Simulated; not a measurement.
# How fast states decay through SrO, part 2 of 3

Aim: the decay constants that govern tunnelling through SrO.

PBE DFT, plane waves, PAW files (the session's first sound run).

So far, decay constant at the filling level, zone centre (Å⁻¹): step 3 (decaying states in the gap, plane (100), k-mesh 6×5×6) 0.315.

### Step 5. Complex bands, plane (001), k-mesh 6×6×5

Level of this step: PBE DFT, plane waves, PAW files; complex bands by layer matching along the plane's normal.

The same for the (001) plane, at (0, 0) and (0.5, 0), to see how the decay depends on direction.

File input.yaml:

```yaml
crystal:
  lattice:
    - [4.2754662656, 0.0, 0.0]
    - [2.1377331328, 3.702662399, 0.0]
    - [0.0, 0.0, 5.15559499]
  atoms:
    - { symbol: Sr, position: [0.3333333333, 0.3333333333, 0.75] }
    - { symbol: Sr, position: [0.6666666667, 0.6666666667, 0.25] }
    - { symbol: O, position: [0.3333333333, 0.3333333333, 0.25] }
    - { symbol: O, position: [0.6666666667, 0.6666666667, 0.75] }
kpoints:
  mp_grid: { grid: [6, 6, 5] }
scf:
  occupations: { method: fixed }
hamiltonian:
  xc: pbe
output:
  eigenvalues: true
  transmission:
    leads: [[0, 0]]
    kpoints: [[0.0, 0.0], [0.5, 0.0]]
    e_range: [-1.0, 3.65]
    de: 0.08
```

Command:

```console
$ dft run input.yaml --threads 2 --pin off --max-ram 4096MiB --backend cpu --events-out ev --progress --plain --runs-dir out
```

Numbers of over 12 decimals in the logs are rounded to 6 here.

Log:

```text
[...]
Crystal: 4 atoms, lattice volume = 81.616 Å³
Basis set: ecut = 420 eV, 1607 PW (Γ)
Bands: 20, of which v1, the nominal top of the filled ones, is band 16 counted from 1 (15 counted from 0)
Symmetry: 24 space group operations
[...]
k-points: 21 of 180
[...]
SCF iter   1: F=—  HF=-8229.052363 eV  |F-HF|=—  |Δ(HF+E_count)|=         —  Δρ=1.04e-3  dr2=9.07e-4  ethr=1.77e-3  ⟨swp⟩=5.8  Hψ=2232  notcnv=0  defer=27
[...]
SCF iter   6: F=-8229.052148 eV  HF=-8229.052148 eV  |F-HF|=6.48e-8  |Δ(HF+E_count)|=   2.97e-6  Δρ=5.90e-6  dr2=4.04e-8  ethr=3.13e-10  ⟨swp⟩=7.2  Hψ=2528  notcnv=0
SCF 1 converged in 6 iterations: F = -8229.052148 eV  dr2 = 4.04e-8
[...]
transmission: 10 of 20 steps passed
transmission: 20 of 20 steps passed
SCF converged after 6 iterations
Free energy (F): -8229.052148 eV
[...]
Internal energy: -8229.052148 eV  (E = F + TS)
E sigma→0 (E₀):  -8229.052148 eV
Fermi energy:    5.985997 eV
[...]
--- Band table (eV; the first three rows and the last of 21) ---
  k-point 0: bands = [... 12 lower, 5.1220, 5.1220, 5.6731, 5.9860, 8.6322, 12.1363, 12.1363, 13.1179]
  k-point 1: bands = [... 12 lower, 5.0681, 5.0681, 5.3599, 5.4782, 9.0236, 12.1942, 12.5273, 12.5273]
  k-point 2: bands = [... 12 lower, 4.9078, 4.9078, 4.9629, 4.9629, 9.8256, 10.8974, 13.4310, 13.4310]
  k-point 20: bands = [... 12 lower, 5.1812, 5.1812, 5.5776, 5.6580, 10.1939, 10.4391, 13.1084, 13.8344]
--- Transmission ---
  basis      : 139 plane waves across, 10 finite elements along
  points     : 2, as listed
[...]
crystal 0  : Sr2O2, at the sites [0, 0], period 5.1556 Å: whole cells are its period
[...]
channels       : 0.000000e0 a spin
[...]
slowest decay  : 0.2471 /Å at (0.0000, 0.0000)
```

Run time: 43 s. Hardware: 2 threads of Arm Neoverse N1, shared host; peak memory 0.39 GiB.

Numbers from this step:

```yaml
decay_constant_at_the_filling_level_zone_centre: 0.2471 Å⁻¹
decay_constant_at_the_filling_level_slowest_listed_point: 0.2471 Å⁻¹
```

K parallel (0, 0); values up to 1.5 1/Å, a degenerate pair printed once or twice; energies at which all values exceed this have no row. Im kz of the slowest decaying states against energy, zero at the highest filled level on the SCF mesh:

| energy (eV) | decay 1 (Å⁻¹) | decay 2 (Å⁻¹) | decay 3 (Å⁻¹) | decay 4 (Å⁻¹) |
| --- | --- | --- | --- | --- |
| -1.000 | 0.205 | 1.12 | - | - |
| -0.520 | 0.476 | 0.537 | 1.05 | - |
| -0.040 | 0.201 | 0.606 | 0.625 | 0.990 |
| 0.520 | 0.191 | 0.322 | 0.636 | 0.709 |
| 1.000 | 0.235 | 0.379 | 0.642 | 0.751 |
| 1.480 | 0.248 | 0.419 | 0.638 | 0.759 |
| 1.960 | 0.230 | 0.447 | 0.625 | 0.679 |
| 2.520 | 0.120 | 0.471 | 0.589 | 0.602 |
| 3.000 | 0.486 | 0.527 | 0.576 | 0.808 |
| 3.480 | 0.484 | 0.495 | 0.543 | 0.807 |

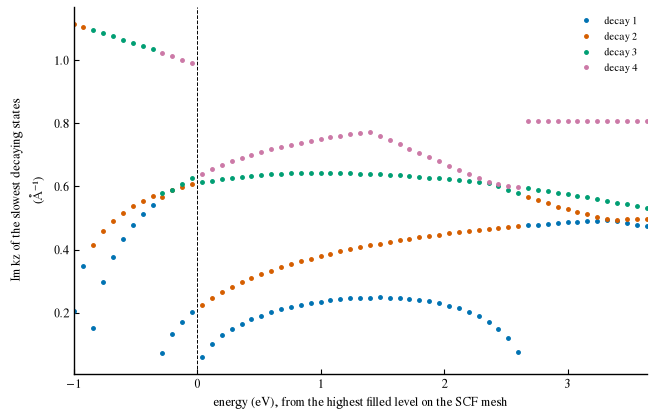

Im kz of the slowest decaying states against energy.

K parallel (0.5, 0); values up to 1.5 1/Å, a degenerate pair printed once or twice; energies at which all values exceed this have no row. The Im kz of the slowest decaying states by energy, zero at the highest filled level on the SCF mesh:

| energy (eV) | decay 1 (Å⁻¹) | decay 2 (Å⁻¹) | decay 3 (Å⁻¹) | decay 4 (Å⁻¹) |
| --- | --- | --- | --- | --- |
| -1.000 | 0.242 | 0.398 | 0.648 | 1.31 |
| -0.520 | 0.303 | 0.343 | 0.684 | 1.25 |
| -0.040 | 0.201 | 0.202 | 0.357 | 0.447 |
| 0.520 | 0.299 | 0.306 | 0.500 | 0.513 |
| 1.000 | 0.344 | 0.355 | 0.533 | 0.535 |
| 1.480 | 0.372 | 0.387 | 0.538 | 0.539 |
| 1.960 | 0.392 | 0.409 | 0.528 | 0.529 |
| 2.520 | 0.408 | 0.426 | 0.502 | 0.503 |
| 3.000 | 0.423 | 0.434 | 0.461 | 0.468 |
| 3.480 | 0.420 | 0.423 | 0.434 | 0.608 |

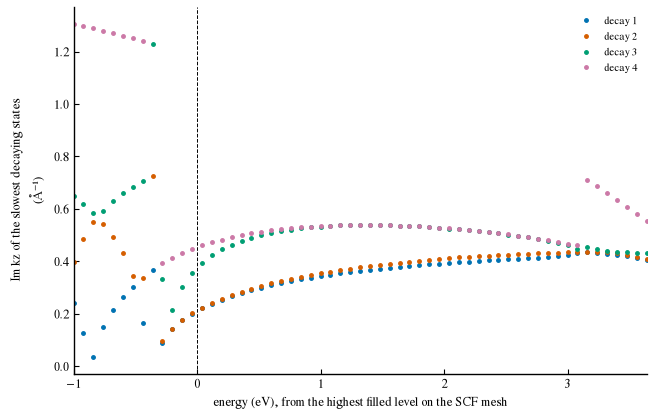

Im kz of the slowest decaying states, plotted against energy.

At the listed wavevectors the last open channel is at -0.04 eV and the next at +2.68 eV on the grid. At +1.32 eV, the grid energy nearest the filling level (the middle of the gap on the SCF mesh), the slowest state at the listed wavevectors decays with κ = 0.247 Å⁻¹, its amplitude falling by e over 4.0 Å; the first such run, plane (100), gave 0.315 Å⁻¹.

### Step 6. Band edges under strain, k-mesh 6×5×6, strain -0.01

This step: PBE DFT, plane waves, PAW files.

The edges again under strain -0.01, with the ions at fixed fractions.

File input.yaml:

```yaml
crystal:
  lattice:
    - [4.2327116029, 0.0, 0.0]
    - [0.0, 5.1040390401, 0.0]
    - [2.1163558015, 0.0, 3.665635775]
  atoms:
    - { symbol: Sr, position: [0.3333333333, 0.25, 0.3333333333] }
    - { symbol: Sr, position: [0.6666666667, 0.75, 0.6666666667] }
    - { symbol: O, position: [0.3333333333, 0.75, 0.3333333333] }
    - { symbol: O, position: [0.6666666667, 0.25, 0.6666666667] }
kpoints:
  mp_grid: { grid: [6, 5, 6] }
  band_path: { path: [VBM, CBM], npoints: 30 }
scf:
  occupations: { method: fixed }
hamiltonian:
  xc: pbe
output:
  eigenvalues: true
```

Log:

```text
[...]
Crystal: 4 atoms, lattice volume = 79.192 Å³
Basis set: ecut = 420 eV, 1535 PW (Γ)
Bands: 20, of which v1, the nominal top of the filled ones, is band 16 counted from 1 (15 counted from 0)
Symmetry: 24 space group operations
[...]
k-points: 21 of 180
[...]
SCF iter   1: F=—  HF=-8229.022324 eV  |F-HF|=—  |Δ(HF+E_count)|=         —  Δρ=9.96e-4  dr2=7.12e-4  ethr=1.77e-3  ⟨swp⟩=5.7  Hψ=2248  notcnv=0  defer=26
[...]
SCF iter   6: F=-8229.021223 eV  HF=-8229.021222 eV  |F-HF|=8.98e-8  |Δ(HF+E_count)|=   2.12e-6  Δρ=5.44e-6  dr2=3.56e-8  ethr=3.13e-10  ⟨swp⟩=6.9  Hψ=2449  notcnv=0
SCF 1 converged in 6 iterations: F = -8229.021223 eV  dr2 = 3.56e-8
[...]
NSCF: frozen V_eff on 28 k-points
[...]
SCF converged after 6 iterations
Free energy (F): -8229.021223 eV
[...]
Internal energy: -8229.021223 eV  (E = F + TS)
E sigma→0 (E₀):  -8229.021223 eV
Fermi energy:    6.264916 eV
[...]
--- Band table (eV; the first three rows and the last of 21) ---
  k-point 0: bands = [... 12 lower, 5.3782, 5.3782, 6.0051, 6.2649, 9.0064, 12.4857, 12.4857, 13.5680]
  k-point 1: bands = [... 12 lower, 5.3645, 5.5188, 5.9782, 6.1933, 9.7371, 12.1182, 12.2409, 14.0014]
  k-point 2: bands = [... 12 lower, 5.7498, 5.8192, 5.9357, 6.0483, 10.7558, 11.4940, 11.6056, 13.1795]
  k-point 20: bands = [... 12 lower, 5.4191, 5.4191, 5.8838, 5.9534, 10.5087, 10.7582, 13.4843, 14.2807]
```

Wall time 9.1 s (2 threads); peak memory 0.29 GiB.

This step gave:

| Item | Value |
| --- | --- |
| free energy | -8229.0212 eV |
| Fermi energy | 6.265 eV |
| gap on the k-mesh | 2.741 eV |
| gap on path | 2.741 eV, by band count; negative where bands overlap |
| direct gap on path | 2.741 eV |
| edge places on path | 0, 0 1/A along the path |

Levels at VBM (eV): -1.08, -1.08, -0.89, -0.89, -0.26, 0.00, 2.74, 6.22, 6.22, 7.30.

The searched edges give 2.74 eV, as on the mesh.

### Step 7. Complex bands under strain, strain -0.01

This step: PBE DFT, plane waves, PAW files; complex bands by layer matching along the plane's normal.

The complex bands of the strained cell.

input.yaml, as its differences from that of step 6:

```diff
@@ -12,3 +12,2 @@
   mp_grid: { grid: [6, 5, 6] }
-  band_path: { path: [VBM, CBM], npoints: 30 }
 scf:
@@ -19 +18,6 @@
   eigenvalues: true
+  transmission:
+    leads: [[0, 0]]
+    kpoints: [[0.0, 0.0], [0.5, 0.0]]
+    e_range: [-1.0, 3.74]
+    de: 0.12
```

Log:

```text
[...]
Crystal: 4 atoms, lattice volume = 79.192 Å³
Basis set: ecut = 420 eV, 1535 PW (Γ)
Bands: 20, of which v1, the nominal top of the filled ones, is band 16 counted from 1 (15 counted from 0)
Symmetry: 24 space group operations
[...]
k-points: 21 of 180
[...]
SCF iter   1: F=—  HF=-8229.022324 eV  |F-HF|=—  |Δ(HF+E_count)|=         —  Δρ=9.96e-4  dr2=7.12e-4  ethr=1.77e-3  ⟨swp⟩=5.7  Hψ=2248  notcnv=0  defer=26
[...]
SCF iter   6: F=-8229.021223 eV  HF=-8229.021222 eV  |F-HF|=8.98e-8  |Δ(HF+E_count)|=   2.12e-6  Δρ=5.44e-6  dr2=3.56e-8  ethr=3.13e-10  ⟨swp⟩=6.9  Hψ=2449  notcnv=0
SCF 1 converged in 6 iterations: F = -8229.021223 eV  dr2 = 3.56e-8
[...]
transmission: 8 of 16 steps passed
transmission: 16 of 16 steps passed
SCF converged after 6 iterations
Free energy (F): -8229.021223 eV
[...]
Internal energy: -8229.021223 eV  (E = F + TS)
E sigma→0 (E₀):  -8229.021223 eV
Fermi energy:    6.264916 eV
[...]
--- Band table (eV; the first three rows and the last of 21) ---
  k-point 0: bands = [... 12 lower, 5.3782, 5.3782, 6.0051, 6.2649, 9.0064, 12.4857, 12.4857, 13.5680]
  k-point 1: bands = [... 12 lower, 5.3645, 5.5188, 5.9782, 6.1933, 9.7371, 12.1182, 12.2409, 14.0014]
  k-point 2: bands = [... 12 lower, 5.7498, 5.8192, 5.9357, 6.0483, 10.7558, 11.4940, 11.6056, 13.1795]
  k-point 20: bands = [... 12 lower, 5.4191, 5.4191, 5.8838, 5.9534, 10.5087, 10.7582, 13.4843, 14.2807]
--- Transmission ---
  basis      : 195 plane waves across, 8 finite elements along
  points     : 2, as listed
[...]
crystal 0  : Sr2O2, at the sites [0, 0], period 3.6656 Å: whole cells are its period
[...]
channels       : 0.000000e0 a spin
[...]
slowest decay  : 0.3148 /Å at (0.0000, 0.0000)
```

The job ended after 60 s (2 threads; peak memory 0.46 GiB; 58 s of CPU time).

This step gave:

```yaml
level_to_which_the_leads_are_filled: 1.371 eV from the Fermi level
decay_constant_at_the_filling_level_zone_centre: 0.3148 Å⁻¹
decay_constant_at_the_filling_level_slowest_listed_point: 0.3148 Å⁻¹
```

K parallel (0, 0); values up to 1.5 1/Å, a degenerate pair printed once or twice; energies at which all values exceed this have no row. Im kz of the slowest decaying states against energy, zero at the highest filled level on the SCF mesh:

| energy (eV) | decay 1 (Å⁻¹) | decay 2 (Å⁻¹) | decay 3 (Å⁻¹) | decay 4 (Å⁻¹) |
| --- | --- | --- | --- | --- |
| -1.000 | 0.165 | 0.235 | 0.240 | 0.348 |
| -0.520 | 0.321 | 0.427 | 0.511 | 0.542 |
| -0.040 | 0.267 | 0.335 | 0.357 | 0.459 |
| 0.440 | 0.361 | 0.423 | 0.468 | 0.5 |
| 1.040 | 0.340 | 0.467 | 0.519 | 0.606 |
| 1.520 | 0.304 | 0.457 | 0.566 | 0.631 |
| 2.000 | 0.249 | 0.439 | 0.597 | 0.633 |
| 2.480 | 0.155 | 0.412 | 0.619 | 0.630 |
| 2.960 | 0.376 | 0.621 | 0.621 | 0.632 |
| 3.440 | 0.326 | 0.564 | 0.601 | 0.608 |

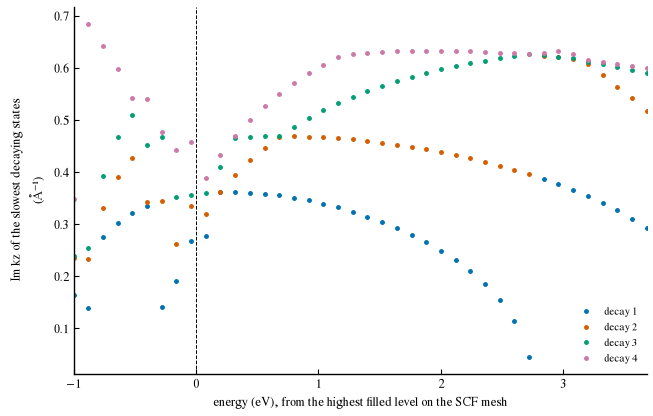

Im kz of the slowest decaying states, plotted against energy.

K parallel (0.5, 0); values up to 1.5 1/Å, a degenerate pair printed once or twice; energies at which all values exceed this have no row. Im kz of the slowest decaying states against energy, zero at the highest filled level on the SCF mesh:

| energy (eV) | decay 1 (Å⁻¹) | decay 2 (Å⁻¹) | decay 3 (Å⁻¹) | decay 4 (Å⁻¹) |
| --- | --- | --- | --- | --- |
| -1.000 | 0.180 | 0.381 | 0.766 | 0.953 |
| -0.520 | 0.323 | 0.343 | 0.568 | 0.877 |
| -0.040 | 0.360 | 0.503 | 0.663 | 1.14 |
| 0.440 | 0.569 | 0.596 | 0.721 | 1.12 |
| 1.040 | 0.603 | 0.646 | 0.751 | 1.09 |
| 1.520 | 0.580 | 0.623 | 0.778 | 1.07 |
| 2.000 | 0.541 | 0.575 | 0.796 | 1.06 |
| 2.480 | 0.487 | 0.522 | 0.780 | 0.821 |
| 2.960 | 0.415 | 0.457 | 0.771 | 0.818 |
| 3.440 | 0.317 | 0.370 | 0.759 | 0.803 |

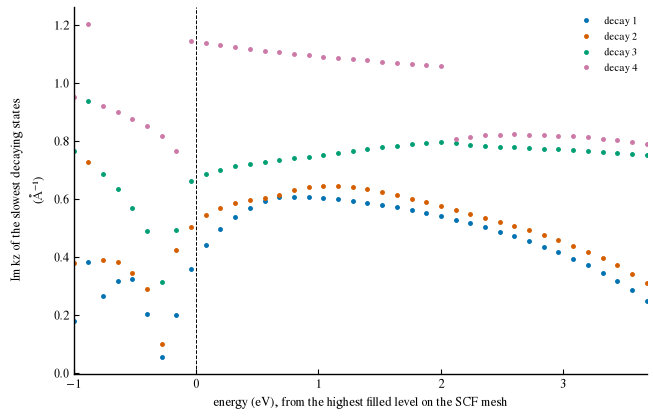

Im kz of the slowest decaying states against energy.

At the listed wavevectors the last open channel is at -0.04 eV and the next at +2.84 eV on the grid. At +1.40 eV, the grid energy nearest the filling level (the middle of the gap on the SCF mesh), the slowest state at the listed wavevectors decays with κ = 0.315 Å⁻¹, its amplitude falling by e over 3.2 Å; the first such run, plane (100), gave 0.315 Å⁻¹.

### Step 8. Band edges under strain, k-mesh 6×5×6, strain 0.01

This step: PBE DFT, plane waves, PAW files.

The edges again under strain +0.01, with the ions at fixed fractions.

File input.yaml:

```yaml
crystal:
  lattice:
    - [4.3182209283, 0.0, 0.0]
    - [0.0, 5.2071509399, 0.0]
    - [2.1591104641, 0.0, 3.739689023]
  atoms:
    - { symbol: Sr, position: [0.3333333333, 0.25, 0.3333333333] }
    - { symbol: Sr, position: [0.6666666667, 0.75, 0.6666666667] }
    - { symbol: O, position: [0.3333333333, 0.75, 0.3333333333] }
    - { symbol: O, position: [0.6666666667, 0.25, 0.6666666667] }
kpoints:
  mp_grid: { grid: [6, 5, 6] }
  band_path: { path: [VBM, CBM], npoints: 30 }
scf:
  occupations: { method: fixed }
hamiltonian:
  xc: pbe
output:
  eigenvalues: true
```

Log:

```text
[...]
Crystal: 4 atoms, lattice volume = 84.089 Å³
Basis set: ecut = 420 eV, 1619 PW (Γ)
Bands: 20, of which v1, the nominal top of the filled ones, is band 16 counted from 1 (15 counted from 0)
Symmetry: 24 space group operations
[...]
k-points: 21 of 180
[...]
SCF iter   1: F=—  HF=-8229.051115 eV  |F-HF|=—  |Δ(HF+E_count)|=         —  Δρ=1.42e-3  dr2=2.18e-3  ethr=1.77e-3  ⟨swp⟩=5.6  Hψ=2229  notcnv=0  defer=28
[...]
SCF iter   6: F=-8229.049934 eV  HF=-8229.049934 eV  |F-HF|=1.65e-7  |Δ(HF+E_count)|=   3.44e-6  Δρ=8.63e-6  dr2=8.26e-8  ethr=3.13e-10  ⟨swp⟩=6.2  Hψ=2475  notcnv=0
SCF 1 converged in 6 iterations: F = -8229.049934 eV  dr2 = 8.26e-8
[...]
SCF converged after 6 iterations
Free energy (F): -8229.049934 eV
[...]
Internal energy: -8229.049934 eV  (E = F + TS)
E sigma→0 (E₀):  -8229.049934 eV
Fermi energy:    5.719900 eV
[...]
--- Band table (eV; the first three rows and the last of 21) ---
  k-point 0: bands = [... 12 lower, 4.8779, 4.8779, 5.3598, 5.7199, 8.2711, 11.7976, 11.7976, 12.6839]
  k-point 1: bands = [... 12 lower, 4.8983, 5.0032, 5.3438, 5.6495, 8.9721, 11.4520, 11.5605, 13.0982]
  k-point 2: bands = [... 12 lower, 5.2062, 5.2925, 5.3281, 5.4993, 10.0229, 10.8472, 10.9679, 12.2408]
  k-point 20: bands = [... 12 lower, 4.9528, 4.9528, 5.2872, 5.3771, 9.8895, 10.1304, 12.7439, 13.4028]
```

It took 8.5 s on 2 threads; peak memory 0.3 GiB.

Numbers from this step:

```yaml
free_energy: -8229.0499 eV
fermi_energy: 5.720 eV
gap_on_the_k_mesh: 2.551 eV
gap_on_path: 2.551 eV, by band count; negative where bands overlap
direct_gap_on_path: 2.551 eV
```

Levels at VBM (eV): -0.98, -0.98, -0.84, -0.84, -0.36, 0.00, 2.55, 6.08, 6.08, 6.96.

The searched edges give 2.55 eV, as on the mesh.

(Continued in part 3 of 3.)

[Logs are printed without paths, hosts, clocks, repeated set-up lines and the standing remarks that a program may print on its own settings, such as how far it seeks lower states.]

[Hosts, paths, dates, database ids (printed as entryN), source tags and the programs' standing remarks are cut or masked in the printed files.]
